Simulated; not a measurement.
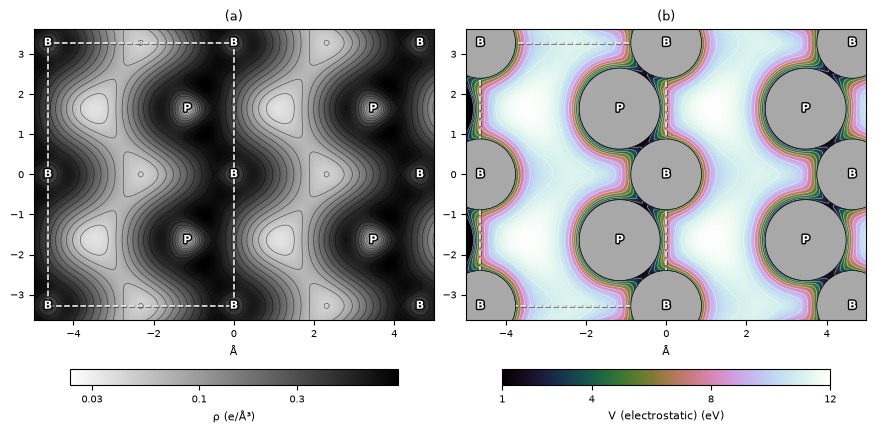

The picture shows: BP. (a) valence charge density (pseudo); (b) electrostatic potential (local pseudopotential plus Hartree) felt by an electron on the (110) plane of the conventional cell. Grey discs cover the atomic cores in the potential map.

Space group F-43m; computed pressure about −11 GPa in this cell.

Level of theory: DFT PBEsol, scalar-relativistic, plane waves, PAW.

Core electrons are frozen (PAW), and the valence fields are smoothed inside the atomic spheres.

The calculation's input:

```
crystal:
  lattice:
    - [0.0, 2.3186883192, 2.3186883192]
    - [2.3186883192, 0.0, 2.3186883192]
    - [2.3186883192, 2.3186883192, 0.0]
  atoms:
    - { symbol: B, position: [0.0, 0.0, 0.0] }
    - { symbol: P, position: [0.75, 0.75, 0.75] }
basis:
  ecutwfc: 520.0
kpoints:
  mp_grid: { grid: [12, 12, 12] }
hamiltonian:
  xc: pbesol
scf:
  occupations: { method: gaussian, width: 0.05 }
output:
  forces: true
  stress: true
  eigenvalues: true
  write_density: true
  write_potential: true
  elf: true
  volumetric_format: npy
```

Command:

```sh
dft run input.yaml --threads 1 --pin off --max-ram 2048MiB --backend cpu --events-out ev --progress --plain --runs-dir out
```

Below, planes, directions and counts refer to the conventional cell (a = 4.64 Å, b = 4.64 Å, c = 4.64 Å, α = 90.00°, β = 90.00°, γ = 90.00°).

What do the fields say about this system?

Atoms in the plane: B and P.
B–P (2.01 Å): ρ is about 0.83 e/Å³ halfway.
Between the atoms the lowest density in this plane is 0.04 e/Å³.
Outside the cores the potential energy rises away from the atoms and is highest about 2.0 Å from the nearest atoms; its zero is arbitrary.

Timing: the PBEsol single point behind this (2 atoms in its input) needed 2.8 s on one thread of Arm Neoverse V2, with a peak memory of 0.29 GiB. The host was shared with other jobs. The program was a development build.
